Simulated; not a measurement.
System: EuMnBi2, space group I4/mmm.

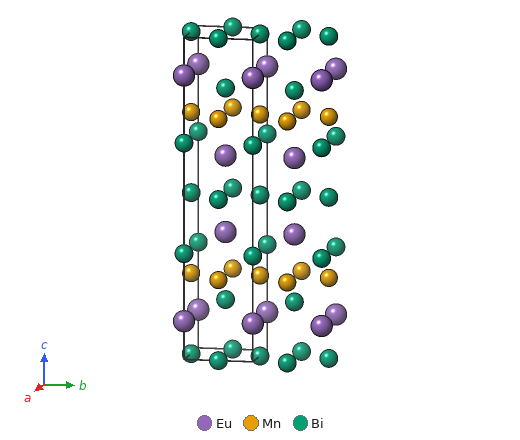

The structure (europium purple, manganese orange, bismuth teal). 1×2×1 conventional cells are drawn. Some periodic images of atoms are drawn too.

Symmetry: I4/mmm, No. 139, tetragonal system. Conventional cell: a = 4.636 Å, b = 4.636 Å, c = 21.542 Å, α = 90.00°, β = 90.00°, γ = 90.00°. Nearest to Eu lie 8 Bi at 3.45 to 3.47 Å and 4 Mn at 3.66 Å. Mn has 4 Bi at 2.87 Å and 4 Mn at 3.28 Å and 4 Eu at 3.66 Å nearest. Nearest to Bi lie 4 Bi at 3.28 Å and 4 Eu at 3.45 Å. Nearest to Bi lie 4 Mn at 2.87 Å and 4 Eu at 3.47 Å. Farther neighbours are not listed.

```xyz
8
Lattice="-2.3182 2.3182 10.7711 2.3182 -2.3182 10.7711 2.3182 2.3182 -10.7711" Properties=species:S:1:pos:R:3 pbc="T T T"
Eu    0.0000    0.0000   18.9870
Eu    0.0000    0.0000    2.5552
Mn    0.0000    2.3182    5.3855
Mn    2.3182    0.0000    5.3855
Bi    2.3182    0.0000    0.0000
Bi    0.0000    2.3182    0.0000
Bi    0.0000    0.0000   14.4695
Bi    0.0000    0.0000    7.0727
```

Level of theory: LDA with U = 6 eV on Eu f; plane-wave spin-polarised DFT, collinear, default PAW files, self-consistent single point. Run with cutoff 420 eV, 14×14×14 k-mesh, Fermi-Dirac occupations, smearing width 0.05 eV, initial order ferro ++++, supercell matrix ([1, 0, 0], [0, 1, 0], [0, 0, 1]), start orbitals atoms, starting moments 7 7 3.5 3.5 0 0 0 0 μB. The run is spin-polarised. Functional: LDA with U = 6 eV on Eu f. The cell is a computed entry of a database, at its computed volume; whether it is the phase that this substance takes at low temperature was not checked, so the results belong to this structure alone. The 4f shell is half filled, so it carries no orbital moment to first order.

In doubt: warnings of the run leave room for a lower electronic state, so energies may not be the lowest and differences between runs may mislead.

**Question.** Predict the site moment.

By Hund's rule a half-filled 4f shell holds seven parallel spins, so Eu carries about 7 μB. The site moments add up to 21.33 μB, near the cell's 21.99 μB; the rest lies between the atoms. Symmetry leaves 4 kinds of site among the 8 atoms, and equivalent atoms carry values of equal size. Of the site moment by atom, the largest in size is 6.96 μB, on Eu1.

Site moment by atom:

```csv
atom,site moment (μB)
Eu1,6.96
Eu2,6.96
Mn3,3.80
Mn4,3.80
Bi5,-0.04
Bi6,-0.04
Bi7,-0.05
Bi8,-0.05
```

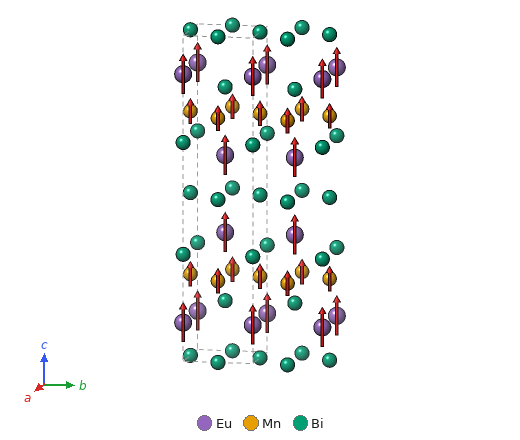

Site moment as arrows, the longest 6.96 μB. Up and down stand for the sign. Arrows give size and sign along the axis of quantisation, drawn up and down the page. 1×2×1 conventional cells are drawn.

Cost of the run (SCF, LDA+U, spin-polarised, EuMnBi2, 8 atoms, k-mesh 14×14×14, cutoff 420 eV): 5.2 min of wall time on 8 threads of Arm Neoverse V2, shared host.

[Logs and program files are shortened in this print: banners, set-up blocks, solver, clock and traceback lines can be left out without a mark of their own.]

[Logs are printed without paths, hosts, clocks, repeated set-up lines and the standing remarks that a program may print on its own settings, such as how far it seeks lower states.]

[Hosts, paths, dates, database ids (printed as entryN), source tags and the programs' standing remarks are cut or masked in the printed files.]

[Where a cell is said to come from a database of computed structures, the database is the Materials Project.]
